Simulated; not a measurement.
## Al₂CoO₄: geometry relaxation (part 1 of 2)

The run: geometry relaxation of Al₂CoO₄ (Fd-3m, 14 atoms in the cell). Method and program: DFT PBE+U, scalar-relativistic, plane waves, PAW, Ueff = 3.3 eV on Co d, spin-polarised.

The structure derives from a Materials Project entry. Figures and captions count atoms from 1; the log counts them from 0 in places.

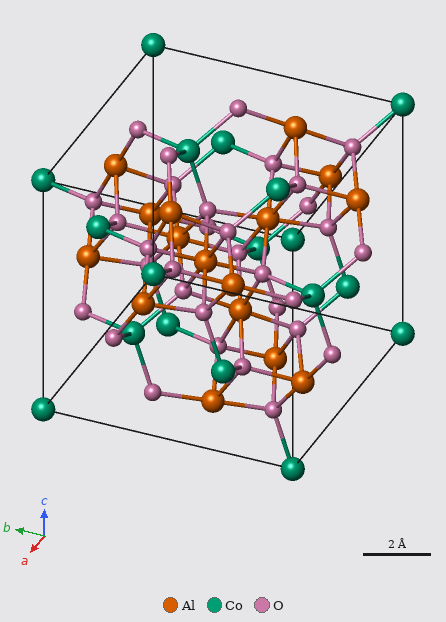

Fig. 1: The structure as given in the input (ball-and-stick view of the cell 4 times as large as that of the calculation, set on its symmetry axes, seen at an oblique angle). Near neighbours in the crystal (not all of them lie inside the picture): Al has 6 O at 1.94 Å; Co has 4 O at 1.98 Å; O has 3 Al at 1.94 Å and 1 Co at 1.98 Å.

### Results in brief

| quantity | value |
| --- | --- |
| outcome | converged |
| space group (tolerance 0.01 Å) | Fd-3m (227) |
| electrons treated | 94 |
| free energy | −16953.6090 eV |
| Fermi energy | 9.914 eV |
| gap on the k-point mesh | 3.43 eV |
| net moment of the cell | 6.00 μB |
| integrated absolute moment | 6.02 μB |
| pressure | 0.06 GPa |
| final volume | 137.34 Å³ |
| largest force (length of the vector) at the end, held atoms and coordinates included | 0.012 eV/Å |
| final cell | a = 5.791 Å, b = 5.791 Å, c = 5.791 Å, α = 60.00°, β = 60.00°, γ = 60.00° |
| hardware | 4 threads of Arm Neoverse V1, 112 GiB of memory available, shared host |
| wall time | 9.2 s (CPU time 33 s) |
| peak memory | 0.63 GiB |

### Notes

Warnings of the run: the SCF threshold is looser than advised for the printed stress.

### Input
```yaml
crystal:
  lattice:
    - [0.0, 4.0950470739, 4.0950470739]
    - [4.0950470739, 0.0, 4.0950470739]
    - [4.0950470739, 4.0950470739, 0.0]
  atoms:
    - { symbol: Al, position: [0.625, 0.125, 0.625] }
    - { symbol: Al, position: [0.125, 0.625, 0.625] }
    - { symbol: Al, position: [0.625, 0.625, 0.125] }
    - { symbol: Al, position: [0.625, 0.625, 0.625] }
    - { symbol: Co, position: [0.0, 0.0, 0.0], spin: 2.72 }
    - { symbol: Co, position: [0.25, 0.25, 0.25], spin: 2.72 }
    - { symbol: O, position: [0.3895976197, 0.831207141, 0.3895976197] }
    - { symbol: O, position: [0.8604023803, 0.8604023803, 0.8604023803] }
    - { symbol: O, position: [0.3895976197, 0.3895976197, 0.831207141] }
    - { symbol: O, position: [0.831207141, 0.3895976197, 0.3895976197] }
    - { symbol: O, position: [0.418792859, 0.8604023803, 0.8604023803] }
    - { symbol: O, position: [0.8604023803, 0.8604023803, 0.418792859] }
    - { symbol: O, position: [0.3895976197, 0.3895976197, 0.3895976197] }
    - { symbol: O, position: [0.8604023803, 0.418792859, 0.8604023803] }
basis:
  ecutwfc: 420
  ecutrho_ratio: 4
kpoints:
  mp_grid: { grid: [4, 4, 4] }
hamiltonian:
  xc: pbe
  hubbard:
    sites:
      - { species: Co, l: d, u_eff: 3.3, starting_ns: start.occupation_matrices }
    ns_hold: { iters: 6 }
  pseudopotentials: { kind: paw, frozen_core: stored }
scf:
  occupations: { method: gaussian, width: 0.05 }
  lower_state_search: "off"
output:
  forces: true
  stress: true
  eigenvalues: true
  populations: true
magnetization:
  spin_polarized: true
relax:
  f_tol: 0.01
  max_steps: 40
```

Launch command:
```bash
dft run input.yaml --threads 4 --pin off --max-ram 10240MiB --backend cpu --events-out ev --progress --plain --runs-dir out
```

### The program's output
```
Warning: output.stress: scf.convergence.dr2_threshold = 1e-7 eV (the SCF's general default) is looser than the 1.4e-9 eV advised for a printed stress (1e-10 eV for each atom of the cell: 14). What an SCF threshold leaves in a stress goes as its square root, and in the free energy as the threshold itself, and one threshold admits the most on a small cell: of the crystals measured, under no hybrid functional and no lock of the moments, on runs that ended without the residual-converged pass, on stresses that held no estimate of that error, the worst erred by over 100 MPa in a component at 1e-7 eV an atom and by under 5 at 1e-10. Every solve of this run answers to scf.convergence.dr2_threshold, and the tensor of one is reported: a single SCF on the reported geometry and on this run's grids (its basis.xc_grid and basis.ecutrho_ratio typed), with scf.convergence.dr2_threshold at 1.4e-9 eV or tighter, prints it and tightens no other solve. Else set scf.convergence.dr2_threshold to 1.4e-9 eV or tighter. The threshold is an SCF's pass mark: one that does not reach it within its budget of iterations ends unconverged, or closes short of it on a stop that the run arms, and scf.convergence.dr2_threshold's page says what that costs each kind of run
Al: projections on atomic orbitals take those of the free atom [Ne] 3s2 3p1, of charge +0.00 (hamiltonian.pseudopotentials.projection_atoms); the dataset's partial waves leave at most 3.3e-8 of an orbital's norm unspanned inside its sphere
Co: projections on atomic orbitals take those of the free atom [Ne] 3s2 3p6 3d7 4s2, of charge +0.00 (hamiltonian.pseudopotentials.projection_atoms); the dataset's partial waves leave at most 1.4e-6 of an orbital's norm unspanned inside its sphere
O: projections on atomic orbitals take those of the free atom [He] 2s2 2p4, of charge +0.00 (hamiltonian.pseudopotentials.projection_atoms); the dataset's partial waves leave at most 1.9e-8 of an orbital's norm unspanned inside its sphere
hamiltonian.hubbard.sites[].starting_ns: atoms 4, 5 take their starting occupation matrices from start.occupation_matrices, whose run converged (SHA-256 )
Engine: dft, aarch64-unknown-linux-gnu
Pseudopotentials: kind: paw
Pseudopotential: Al, paw, valence charge 3, recommended cutoff 420 eV (normal), Al.paw
Pseudopotential: Co, paw, valence charge 17, recommended cutoff 420 eV (normal), Co.paw
Pseudopotential: O, paw, valence charge 6, recommended cutoff 420 eV (normal), O.paw
Functional definition: PBE
  parameter kappa = 0.804
  parameter beta = 0.06672455060314922
  exchange = pbe_x(kappa = kappa, mu = beta*pi^2/3)
  correlation = pbe_c(beta = beta)
Crystal: 14 atoms, lattice volume = 137.343 Å³
Basis set: ecut = 420 eV, 2733 PW (Γ), exchange–correlation on 80×80×80 points (8 copies of the dense FFT grid, shifted against one another)
Bands: 64, of which v1, the nominal top of the filled ones, is band 47 counted from 1 (46 counted from 0)
Symmetry: 48 space group operations
Space group: Fd-3m (ITA 227), of the structure as read, at distance tolerance 5.2e-5 Å
Magnetic group: BNS 227.128 (UNI 1630), of the structure as read, at distance tolerance 5.2e-5 Å
k-points: 8 of 64
Non-local potential: Al, projectors of the file, l = 0: 2, l = 1: 2, l = 2: 1
Non-local potential: Co, projectors of the file, l = 0: 3, l = 1: 2, l = 2: 3, l = 3: 1
Non-local potential: O, projectors of the file, l = 0: 2, l = 1: 2, l = 2: 1
PAW form: soft (Blöchl's): semilocal exchange-correlation on the pseudo side does not see the compensation charge
PAW one-centre angular grid: Al, 110 points (default); XC on 64 Gauss nodes
PAW one-centre angular grid: Co, 590 points (default); XC on 64 Gauss nodes
PAW one-centre angular grid: O, 110 points (default); XC on 64 Gauss nodes
Initial density: superposition of atomic densities (chi_scale 0.1, normalization cell, long waves kept (reshape's long-wave potential 0.24 eV rms))
Starting moments: Σ|m| = 5.44 μB on 2 of 14 sites
Initial wavefunctions: pseudopotential atomic-orbital guess
Functional: x = pbe(κ = 0.804, μ = 0.2195149727645171), c = pbe(β = 0.06672455060314922)
SCF iter   1: F=—  HF=-16970.788130 eV  |F-HF|=—  |Δ(HF+E_count)|=         —  Δρ=3.14e-1 (↑9.21e-2 ↓3.14e-1)  dr2=1.96e2  dr2_m=1.60e1  M=2.684 μB ∫|m|=2.690 μB  β_m=0.30  ethr=3.10e-3  ⟨swp⟩=6.9  Hψ=4239  notcnv=0  defer=16
preconditioner: auto → Kerker (q_TF=auto, 2.561 Å⁻¹)  [metal: Δε(μ)=0.034 eV  Ē_g=15.264 eV  σ=0.050 eV  W_gap=0.37  n_scr=50 (ndim 8)  ℏωp=28.0 eV  f_vac=0.000  D(μ)=10.50/eV (n_scr^D=112)]
spin=Collinear: Kerker preconditioning applied to the charge; magnetization (m = ρ↑ − ρ↓) channel mixes plain (no charge-response kernel on spin).
SCF iter   2: F=—  HF=-16955.822202 eV  |F-HF|=—  |Δ(HF+E_count)|=    1.50e1  Δρ=1.06e-1 (↑4.93e-2 ↓1.06e-1)  dr2=1.31e1  dr2_m=3.27e0  M=6.000 μB ∫|m|=6.015 μB  β_m=1.00  ethr=3.10e-3  ⟨swp⟩=3.9  Hψ=2375  notcnv=0  defer=186
preconditioner: auto → Resta (q_TF=auto, 2.561 Å⁻¹)  ε∞=4.5  [insulator: Δε(μ)=2.692 eV  Ē_g=15.003 eV  σ=0.050 eV  W_gap=1.00  n_scr=50 (ndim 8)  ℏωp=28.0 eV  f_vac=0.000  D(μ)=0.00/eV (n_scr^D=0)  ε∞_Penn≈4.5]
spin=Collinear: Resta preconditioning applied to the charge; magnetization (m = ρ↑ − ρ↓) channel mixes plain (no charge-response kernel on spin).
SCF iter   3: F=—  HF=-16952.737043 eV  |F-HF|=—  |Δ(HF+E_count)|=    3.09e0  Δρ=3.50e-2 (↑3.38e-2 ↓3.50e-2)  dr2=3.84e0  dr2_m=7.92e-3  M=6.000 μB ∫|m|=6.030 μB  β_m=1.00  ethr=3.10e-3  ⟨swp⟩=2.8  Hψ=2088  notcnv=0  defer=172
SCF iter   4: F=—  HF=-16952.876810 eV  |F-HF|=—  |Δ(HF+E_count)|=   1.40e-1  Δρ=1.58e-2 (↑1.56e-2 ↓1.58e-2)  dr2=7.81e-1  dr2_m=5.32e-3  M=6.000 μB ∫|m|=6.026 μB  β_m=0.30  ethr=3.10e-3  ⟨swp⟩=2.1  Hψ=2021  notcnv=0  defer=172
Mixer restart at iter 4: flushing history
spin-set hold released at iteration 4 (site moments contracting): the magnetisation degrees of freedom join the quasi-Newton model from the next iteration; the mixer history was flushed
SCF iter   5: F=—  HF=-16953.123755 eV  |F-HF|=—  |Δ(HF+E_count)|=   2.47e-1  Δρ=1.04e-2 (↑9.89e-3 ↓1.04e-2)  dr2=2.27e-1  dr2_m=4.77e-3  M=6.000 μB ∫|m|=6.030 μB  β_m=0.50  ethr=8.31e-4  ⟨swp⟩=3.1  Hψ=1386  notcnv=0  defer=172
SCF iter   6: F=—  HF=-16953.499360 eV  |F-HF|=—  |Δ(HF+E_count)|=   3.76e-1  Δρ=5.45e-3 (↑4.90e-3 ↓5.45e-3)  dr2=7.14e-2  dr2_m=3.26e-3  M=6.000 μB ∫|m|=6.030 μB  β_m=0.75  ethr=2.41e-4  ⟨swp⟩=2.0  Hψ=1844  notcnv=0  defer=172
SCF iter   7: F=—  HF=-16953.609442 eV  |F-HF|=—  |Δ(HF+E_count)|=   1.10e-1  Δρ=1.88e-3 (↑1.88e-3 ↓1.76e-3)  dr2=1.04e-2  dr2_m=5.50e-5  M=6.000 μB ∫|m|=6.030 μB  β_m=0.75  ethr=7.59e-5  ⟨swp⟩=2.5  Hψ=1730  notcnv=0  defer=172
Mixer restart at iter 7: flushing history
SCF iter   8: F=—  HF=-16953.608393 eV  |F-HF|=—  |Δ(HF+E_count)|=         —  Δρ=5.11e-4 (↑5.11e-4 ↓4.58e-4)  dr2=9.89e-4  dr2_m=1.07e-5  M=6.000 μB ∫|m|=6.030 μB  β_m=0.75  ethr=1.10e-5  ⟨swp⟩=2.0  Hψ=1685  notcnv=0  defer=172
SCF iter   9: F=—  HF=-16953.608797 eV  |F-HF|=—  |Δ(HF+E_count)|=   4.04e-4  Δρ=2.70e-4 (↑2.63e-4 ↓2.70e-4)  dr2=2.21e-4  dr2_m=3.42e-6  M=6.000 μB ∫|m|=6.030 μB  β_m=0.75  ethr=1.05e-6  ⟨swp⟩=2.1  Hψ=1589  notcnv=0  defer=172
SCF iter  10: F=—  HF=-16953.608907 eV  |F-HF|=—  |Δ(HF+E_count)|=   1.09e-4  Δρ=1.22e-4 (↑1.18e-4 ↓1.22e-4)  dr2=7.75e-5  dr2_m=1.64e-7  M=6.000 μB ∫|m|=6.029 μB  β_m=0.85  ethr=2.35e-7  ⟨swp⟩=2.0  Hψ=1451  notcnv=0  defer=172
SCF iter  11: F=—  HF=-16953.608957 eV  |F-HF|=—  |Δ(HF+E_count)|=   5.02e-5  Δρ=7.56e-5 (↑6.18e-5 ↓7.56e-5)  dr2=1.53e-5  dr2_m=1.87e-7  M=6.000 μB ∫|m|=6.029 μB  β_m=0.78  ethr=8.24e-8  ⟨swp⟩=2.0  Hψ=1348  notcnv=0  defer=172
SCF iter  12: F=-16953.608957 eV  HF=-16953.608957 eV  |F-HF|=1.24e-7  |Δ(HF+E_count)|=   8.93e-9  Δρ=1.42e-5 (↑1.42e-5 ↓1.24e-5)  dr2=1.09e-6  dr2_m=8.53e-9  M=6.000 μB ∫|m|=6.029 μB  ethr=2.66e-9  ⟨swp⟩=11.1  Hψ=5679  notcnv=0
SCF 1 converged in 12 iterations: F = -16953.608957 eV  dr2 = 1.09e-6
  greatest PAW one-centre occupation: 1.003 electrons in one spin orbital (limit 2), on the Co atom at site 5 (counted from 0), in its partial waves of l = 1
relax step   1: F+E_penalty+E_count = -16953.60895695 eV  Δ(F+E_penalty+E_count) = +0.000e0 eV  max|allowed force component| = 6.743e-3 eV/Å  Δτ_max = 0.0000 Å  (12 SCF iters, dr2 threshold 2.50e-6 eV, accepted)
Initial density: handed on by an earlier stage of this run
Starting moments: Σ|m| = 5.44 μB on 2 of 14 sites; this step starts from the density that it was given
Initial wavefunctions: those handed on with the density
iter 1 solved again at ethr=1.16e-9 eV; its pass at ethr=3.10e-3 eV (dr2=1.09e-6 eV) is discarded
SCF iter   1: F=—  HF=-16953.608957 eV  |F-HF|=—  |Δ(HF+E_count)|=         —  Δρ=1.42e-5 (↑1.42e-5 ↓1.24e-5)  dr2=1.09e-6  dr2_m=8.47e-9  M=6.000 μB ∫|m|=6.029 μB  β_m=0.30  ethr=1.16e-9  ⟨swp⟩=1.0  Hψ=2496  notcnv=0
preconditioner: auto → Resta (q_TF=auto, 2.561 Å⁻¹)  ε∞=4.6  [insulator: Δε(μ)=3.426 eV  Ē_g=14.715 eV  σ=0.050 eV  W_gap=1.00  n_scr=50 (ndim 8)  ℏωp=28.0 eV  f_vac=0.000  D(μ)=0.00/eV (n_scr^D=0)  ε∞_Penn≈4.6]
spin=Collinear: Resta preconditioning applied to the charge; magnetization (m = ρ↑ − ρ↓) channel mixes plain (no charge-response kernel on spin).
SCF iter   2: F=—  HF=-16953.608957 eV  |F-HF|=—  |Δ(HF+E_count)|=   1.42e-7  Δρ=1.14e-5 (↑9.83e-6 ↓1.14e-5)  dr2=6.57e-7  dr2_m=7.51e-9  M=6.000 μB ∫|m|=6.029 μB  β_m=0.47  ethr=1.16e-9  ⟨swp⟩=2.0  Hψ=1415  notcnv=0
SCF iter   3: F=—  HF=-16953.608957 eV  |F-HF|=—  |Δ(HF+E_count)|=   4.38e-7  Δρ=7.48e-6 (↑6.69e-6 ↓7.48e-6)  dr2=3.08e-7  dr2_m=2.10e-9  M=6.000 μB ∫|m|=6.029 μB  β_m=0.74  ethr=6.99e-10  ⟨swp⟩=2.1  Hψ=1227  notcnv=0
SCF iter   4: F=—  HF=-16953.608958 eV  |F-HF|=—  |Δ(HF+E_count)|=   3.09e-7  Δρ=2.58e-6 (↑1.71e-6 ↓2.58e-6)  dr2=1.43e-8  dr2_m=4.68e-10  M=6.000 μB ∫|m|=6.029 μB  β_m=0.87  ethr=3.28e-10  ⟨swp⟩=2.0  Hψ=1585  notcnv=0
SCF iter   5: F=—  HF=-16953.608958 eV  |F-HF|=—  |Δ(HF+E_count)|=   1.05e-8  Δρ=6.98e-7 (↑6.98e-7 ↓6.43e-7)  dr2=2.51e-9  dr2_m=1.55e-11  M=6.000 μB ∫|m|=6.029 μB  β_m=0.83  ethr=1.52e-11  ⟨swp⟩=2.0  Hψ=1604  notcnv=0
SCF iter   6: F=—  HF=-16953.608958 eV  |F-HF|=—  |Δ(HF+E_count)|=  9.86e-10  Δρ=3.83e-7 (↑3.83e-7 ↓3.68e-7)  dr2=3.53e-10  dr2_m=1.13e-12  M=6.000 μB ∫|m|=6.029 μB  β_m=0.72  ethr=2.68e-12  ⟨swp⟩=2.0  Hψ=1526  notcnv=0
SCF iter   7: F=-16953.608958 eV  HF=-16953.608958 eV  |F-HF|=3.64e-12  |Δ(HF+E_count)|=  7.28e-12  Δρ=3.46e-8 (↑3.10e-8 ↓3.46e-8)  dr2=2.29e-12  dr2_m=6.79e-14  M=6.000 μB ∫|m|=6.029 μB  ethr=1.00e-12  ⟨swp⟩=2.3  Hψ=2870  notcnv=0
SCF 2 converged in 7 iterations: F = -16953.608958 eV  dr2 = 2.29e-12
relax step   2: F+E_penalty+E_count = -16953.60895773 eV  Δ(F+E_penalty+E_count) = -7.761e-7 eV  max|allowed force component| = 6.674e-3 eV/Å  Δτ_max = 0.0000 Å  (7 SCF iters, accepted)
```

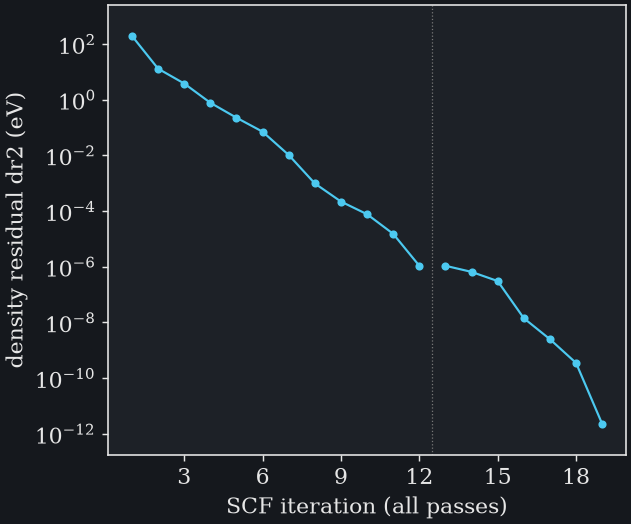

Fig. 2: Convergence of the self-consistent field: density residual dr2 against the SCF iteration. The dotted lines part the SCF passes of the relaxation: geometry steps, rejected trials and re-solves on a re-selected basis. The passes take 12 and 7 iterations.

```
SCF converged after 7 iterations
Stability not checked: this state was not tested for a lower state beside it, because at the end of the SCF the Hubbard occupations were still held fixed (held_rows; see scf.lower_state_search)
Magnetization: 6.0000 μB (50.0000 up, 44.0000 down)
Absolute magnetization: 6.0250 μB (∫|ρ↑−ρ↓|, with the PAW one-centre terms)
Spin contamination: 0.0085 ħ² per cell (⟨S²⟩ above its minimum at these occupations)
Per-site moments (μB) at R_I (Å): [(0.002887671030514954, 0.7983390026183933), (0.0028876710305148754, 0.7983390026183933), (0.002887671030515106, 0.7983390026183933), (0.002887671030515158, 0.7983390026183933), (2.4678567590880056, 0.8168672553666899), (2.4678567590880047, 0.816867255366689), (0.04658446372767061, 0.7983390026183935), (0.04658446372767107, 0.7983390026183942), (0.04658446372767085, 0.7983390026183933), (0.04658446372767063, 0.7983390026183935), (0.04658446372767071, 0.7983390026183933), (0.046584463727670604, 0.7983390026183933), (0.04658446372767073, 0.7983390026183935), (0.04658446372767064, 0.7983390026183933)]
Free energy (F): -16953.608958 eV
Harris-Foulkes:  -16953.608958 eV  (|F-HF|=3.64e-12)
Internal energy: -16953.608958 eV  (E = F + TS)
E sigma→0 (E₀):  -16953.608958 eV
Fermi energy:    9.914314 eV
--- Per-component energies (eV) ---
  E_band       = -759.004278
  E_kinetic    = 2411.074542
  E_local      = -10799.780641  (includes V_loc(G=0)·N_el)
  E_nonlocal   = 1350.242617
  E_hartree    = 4435.783967
  E_xc         = -1068.881755
  E_vxc        = -1281.856724  (∫ρ·V_xc dr)
  E_hubbard    = 1.011135  (on-site DFT+U / exact-exchange correction)
  E_vhub       = -21.970747  (the Hubbard potential's part of the band-sum identity)
  E_paw        = -6174.139675  (= ΣΔE_a)
  E_vpaw       = -1288.302073  (= ΣTr[D̂ρ^β])
  E_aug_tail   = 0.020787  (compensation charges beyond the density's cutoff)
  E_ewald      = -7108.939935
  E_smearing   = -0.000000  (= −TS)
  E_closure    = 0.000000  (closes the sum)
  Σ components = -16953.608958   (vs F -16953.608958, Δ=0.00e0)
  E_U(N_0), held occupations = 1.011402966 eV
```
